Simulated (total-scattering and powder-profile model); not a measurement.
# Distances between atoms in MgS: the function G(r)

Niningerite (MgS) (space group Fm3̄m, No. 225); a = 5.203 Å. Total scattering of neutrons by this structure would give the G(r) below, computed and cut at Q = 30 Å⁻¹.

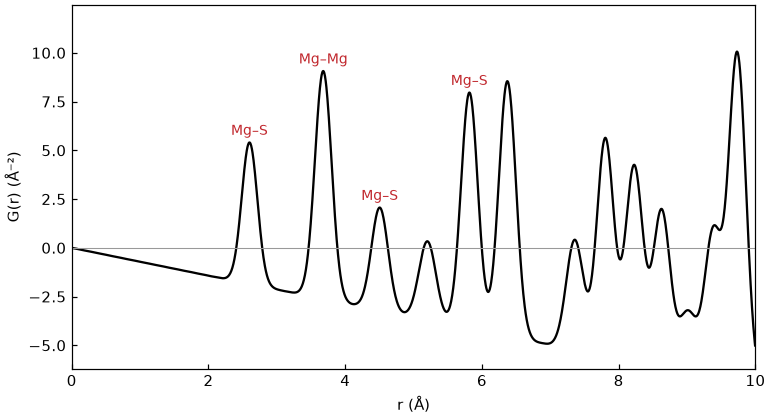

The first peak, at 2.60 Å, comes from Mg–S pairs: in the structure Mg has six S neighbours at 2.60 Å. Next come Mg–Mg pairs at 3.68 Å and S–S pairs at 3.68 Å. Below the first distance there are no pairs, so G(r) falls along −4πρ₀r, here with ρ₀ = 0.057 atoms/Å³.

| pair | distance (Å) | neighbours per first atom |
| --- | --- | --- |
| Mg–S | 2.60 | 6 |
| Mg–Mg | 3.68 | 12 |
| S–S | 3.68 | 12 |
| Mg–S | 4.51 | 8 |
| Mg–Mg | 5.20 | 6 |
| S–S | 5.20 | 6 |
| Mg–S | 5.82 | 24 |
